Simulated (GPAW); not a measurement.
# Momentum dependence of losses in AlN

AlN in the cubic space group F4̄3m, a = 4.368 Å. GPAW computed the loss function with PBE in the random-phase approximation, with local fields, on 14 × 14 × 14 k-points and with Lorentzian lines of 0.20 eV full width. Each curve belongs to one momentum that the fast electron hands over, and is widened by a Gaussian of 0.8 eV, much as a spectrometer would do.

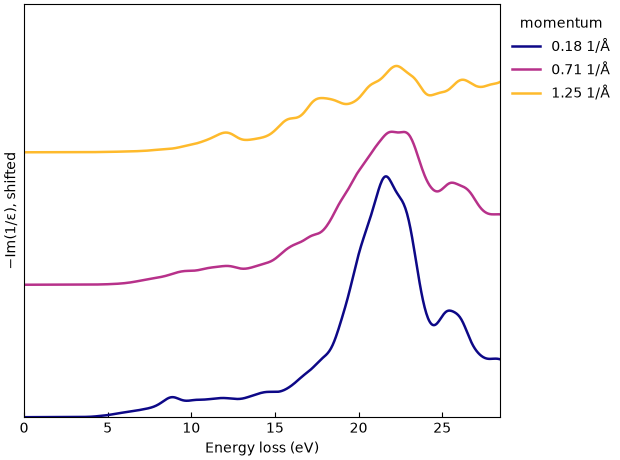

| momentum (1/Å) | highest point (eV) | its height |
| --- | --- | --- |
| 0.18 | 21.7 | 2.88 |
| 0.71 | 22.0 | 1.83 |
| 1.25 | 22.2 | 1.03 |

The highest point moves up with momentum, from 21.7 to 22.2 eV. Its height falls with each step. The momentum points along a body diagonal of the cube.

Small ripples in the curves can come from the mesh. PBE's too small a gap and the missing excitons shift and reshape the losses near the onset. AlN normally takes another structure (P6₃mc).

Wall times in the study that this comes from, which may hold more runs than are used here (GPAW, PBE, AlN, 2 atoms, cutoff 500 eV), all on 1 thread of Arm Neoverse V2, shared host:

| run | k-mesh | local-field cutoff | wall time |
| --- | --- | --- | --- |
| SCF | 9×9×9 | – | 3 s |
| states at fixed density | 14×14×14 | – | 12 s |
| loss spectrum | 14×14×14 | 60 eV | 8.8 s |

Each time is that of one step. Some steps read the files of earlier runs, which need not all be listed here.
